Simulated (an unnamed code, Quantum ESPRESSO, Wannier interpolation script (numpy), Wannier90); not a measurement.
# ZrH: Hall conductivities by two programs, part 2 of 2

The same cell of ZrH goes through two programs. Which numbers are robust?

unnamed code, and Quantum ESPRESSO with Wannier90; PBE, plane waves, spinors with spin–orbit coupling; Wannier interpolation.

So far. Step 4 (Interpolation on dense meshes): On the meshes from coarse to fine the spin Hall component z:xy at 300 K reads -69, -68 and -67 (hbar/e) S/cm. The last step changes it by about 2 %, so at the Fermi energy the sum has settled for this model. Step 5 (Self-consistent run, Quantum ESPRESSO): The run, held to time reversal, converged; its Fermi energy lies at 12.17 eV on this program's zero.

## Step 9: Sums over the zone

Level of this step: Wannier interpolation of PBE plane-wave DFT on spinors with spin-orbit coupling, PseudoDojo norm-conserving fully relativistic potentials; rigid bands, intrinsic parts (Wannier interpolation script (numpy)).

The same sums are made on Wannier90's model.

A script takes Wannier90's subspace and gauge as they are, with no iterations of its own, and reads the exact spin matrices. Pairs of states closer than 0.02 eV are damped in the spin and orbital sums (the key broadening serves the optics alone). Meshes are rounded to multiples of the Wannier mesh, and the results are averaged over the point group, which imposes its zeros and equalities. The key l_leaves_out drops the listed p shells from the orbital operator. 

File berry.in:

```
seed = w
model = wannier90
reduce_mesh = true
fermi_energy = 12.16952
temperature = 300
threads = 4
electrons = 5
meshes = 36 36 36  78 78 78  120 120 120
outer_window = 4.13 43.36
frozen_window = 4.13 15.17
l_leaves_out = 2  # p shells of the metals
broadening = 0.1
plane = -0.5 -0.0 -0.5  1 0 0  0 0 1
plane_points = 61
node_window = 0.2
node_mesh = 14
```

Run with:

```console
> python berry.py berry.in
```

Output:

```text
Wannier interpolation of Berry-phase quantities

 bands 42, functions 20, k-points 216 (6 6 6), neighbours 10
 states in the outer window: 36 to 40; frozen: 6 to 12
 subspace: Omega_I = 22.2164 A^2 [...]; least singular value of the projections 5.71e-02; [...]; share on the trial orbitals 0.9691
 total spread 26.8863 A^2
   n      centre (A)                     spread (A^2)
   1    0.0259    0.0084    0.9231     1.4850
   2    0.0284    0.0078    0.9232     1.4843
   3   -0.0080   -0.0282   -0.9233     1.4839
   4   -0.0083   -0.0243   -0.9233     1.4847
   5   -0.6616   -0.6533    0.0227     1.5136
   6   -0.6620   -0.6532    0.0227     1.5136
[...]
sums are averaged over 16 operations of the point group (8 with time reversal)
 Fermi level of the model for 5 electrons at 300 K: 12.1502 eV (-19 meV from the typed one)
 model ready after 6 s

 anomalous Hall conductivity at the Fermi level (S/cm)
   mesh            T = 0: yz          zx          xy    |  T: yz          zx          xy       seconds   points summed
   36   36   36          0.0         0.0         0.0  |         0.0         0.0         0.0       8.6     46656
   78   78   78          0.0         0.0         0.0  |         0.0         0.0         0.0       7.7     42336
  120  120  120          0.0         0.0         0.0  |         0.0         0.0         0.0      25.6    138456
 mesh 36 36 36: spin Hall z:xy x:yz y:zx     -55.9    -118.9    -116.1; orbital    3122.6    2332.0    2995.1; Nernst   0.000   0.000   0.000
 mesh 78 78 78: spin Hall z:xy x:yz y:zx     -56.3    -119.4    -115.6; orbital    3122.8    2331.9    2994.9; Nernst   0.000   0.000   0.000
 mesh 120 120 120: spin Hall z:xy x:yz y:zx     -56.2    -119.5    -115.6; orbital    3122.7    2331.9    2995.0; Nernst   0.000   0.000   0.000
 largest part removed by the averaging on the shifted mesh 36 36 36 (noise of model and mesh): ahc 0, shc 1, ohc 2

 at the Fermi level, T = 300 K: states below 5.000, density of states 1.446 /eV a cell
[...]
plasma energies xx yy zz (eV):    4.011    4.011    5.334
[...]
spin Hall conductivity ((hbar/e) S/cm); rows current, columns field
   x         0.0        0.0        0.0
             0.0        0.0     -119.5
             0.0      115.6        0.0
   y         0.0        0.0      119.5
             0.0        0.0        0.0
          -115.6        0.0        0.0
   z         0.0      -56.2        0.0
            56.2        0.0        0.0
             0.0        0.0        0.0
 orbital (atom-centred) Hall conductivity ((hbar/e) S/cm); rows current, columns field
   x         0.0        0.0        0.0
             0.0        0.0     2331.9
             0.0    -2995.0        0.0
   y         0.0        0.0    -2331.9
             0.0        0.0        0.0
          2995.0        0.0        0.0
   z         0.0     3122.7        0.0
         -3122.7        0.0        0.0
             0.0        0.0        0.0
 Berry curvature dipole D_ab:   0.0000  -0.0328   0.0000  -0.0328   0.0000   0.0000   0.0000   0.0000   0.0000

[...]
curvature map on 61 x 61 points: largest |Omega| x y z (A^2)       11.4       15.2        6.5

 touching points of neighbouring bands within 0.2 eV: 5 found (1 s; the search isn't exhaustive)
    k (fractional)              lower band  E-EF (eV)  Chern number
   0.0000   0.0000   0.0000        3       0.192 line or unresolved
   0.3333   0.3333  -0.3333        5      -0.068 line or unresolved
  -0.3333  -0.3333   0.3333        5      -0.068 line or unresolved
  -0.5000  -0.5000   0.5000        5       0.016 line or unresolved
  -0.4793  -0.4793   0.4791        5       0.010 line or unresolved

 done after 52 s
```

Elapsed: 52 s, on 4 threads of Arm Neoverse V2, shared host; peak memory 0.34 GiB.

The model follows the run's bands within 1.5 eV of the Fermi energy to 5.5 meV r.m.s. and 28 meV at worst, inside the 50 and 400 meV that were set as limits.

On the meshes from coarse to fine the spin Hall component z:xy at 300 K reads -56, -56 and -56 (hbar/e) S/cm. The last step changes it by under 1 %, so at the Fermi energy the sum has settled for this model.

## Step 10: Side by side

Potentials: PAW in the unnamed code, norm-conserving in Quantum ESPRESSO. Cutoffs 420 and 829.9 eV, self-consistent meshes 9×9×9 and 9×9×9, smearing 0.05 and 0.05 eV.

| quantity | unnamed code | Quantum ESPRESSO |
| --- | --- | --- |
| spin Hall conductivity ((hbar/e) S/cm) | -67 | -56 |
| miss along the path near the Fermi energy, r.m.s. (eV) | 0.009179 | 0.0055 |

The runs together, line z:xy. Table of spin Hall conductivity, z:xy by shift of the Fermi energy, zero at the neutral filling; values in (hbar/e) S/cm:

| shift of the Fermi energy (eV) | unnamed code | Quantum ESPRESSO |
| --- | --- | --- |
| -1.4 | 63.2 | 83.5 |
| -1.2 | 55.2 | 89.5 |
| -1.0 | 30.4 | 85.3 |
| -0.8 | 108 | 104 |
| -0.6 | -42.5 | -62.3 |
| -0.4 | -120 | -138 |
| -0.2 | -121 | -111 |
| 0.0 | -67.2 | -56.2 |
| 0.2 | -73.8 | -65.6 |
| 0.4 | -170 | -176 |
| 0.6 | -482 | -472 |
| 0.8 | -585 | -601 |
| 1.0 | -514 | -523 |
| 1.2 | -414 | -389 |
| 1.4 | -241 | -239 |

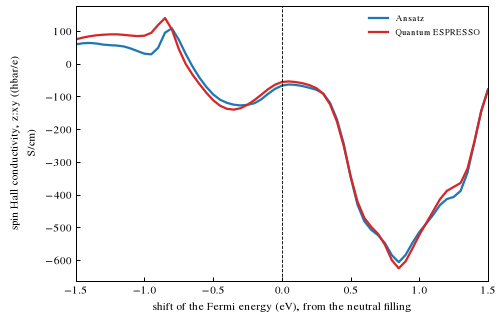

Spin Hall conductivity, z:xy against shift of the Fermi energy.

## Step 11: A check by hand

The volume an atom is 13.54 Å³, and its cube root, d = 2.38 Å, serves as a length scale. One conductance quantum over that length gives (e²/h)/d = 3.874×10⁻⁵ S / 2.38×10⁻⁸ cm = 1628 S/cm. The computed -56 (ħ/e) × S/cm is -0.03 of that. For a sample with a resistivity of 50 μΩ cm (σ = 2×10⁴ S/cm, a value assumed for the example) the spin Hall angle, θ = (2e/ħ) σ_s/σ, would be 2 × -56/20000 = -0.56 %; authors who leave out the factor 2 quote half of that.

## Step 12: What came out

| Property | Result |
| --- | --- |
| spin Hall conductivity, the unnamed code | -67 (hbar/e) S/cm |
| spin Hall conductivity, Quantum ESPRESSO | -56 (hbar/e) S/cm |

The spin Hall conductivities, -67 and -56, differ by 16 % of the larger, more than the last mesh step of either sum. The cause can lie in the models or in the self-consistent states themselves; these runs don't tell which. Over the scan the two curves (z:xy) lie furthest apart at a shift of -0.90 eV (48.3 against 118), which is 11 % of the larger curve's peak. Both models are summed by one script on like meshes, so this tests the states and the Wannier functions, not the sum. The spin operators differ too: projected for the unnamed code, exact for Quantum ESPRESSO. postw90, at 0 K, on coarse meshes and at the typed Fermi energy, gives a spin Hall component z:xy of -52.8 on 30×30×30; sums at 0 K on such meshes scatter, so these are rough checks. The orbital Hall values in the logs, 2946 and 3123, use the same shells but different trial orbitals. Only the intrinsic part is computed; wherever there are carriers, scattering adds side-jump and skew parts of either sign. The cell comes from a database of computed structures and need not be a phase that has been made.

[Logs and program files are shortened in this print: banners, set-up blocks, solver, clock and traceback lines can be left out without a mark of their own.]

[Logs are printed without paths, hosts, clocks, repeated set-up lines and the standing remarks that a program may print on its own settings, such as how far it seeks lower states.]

[Hosts, paths, dates, database ids (printed as entryN), source tags and the programs' standing remarks are cut or masked in the printed files.]

[Where a cell is said to come from a database of computed structures, the database is the Materials Project.]

[Lattice constants of own cells that a recipe calls measured were typed without a cited source.]

[This study's Quantum ESPRESSO runs used version 7.5.]
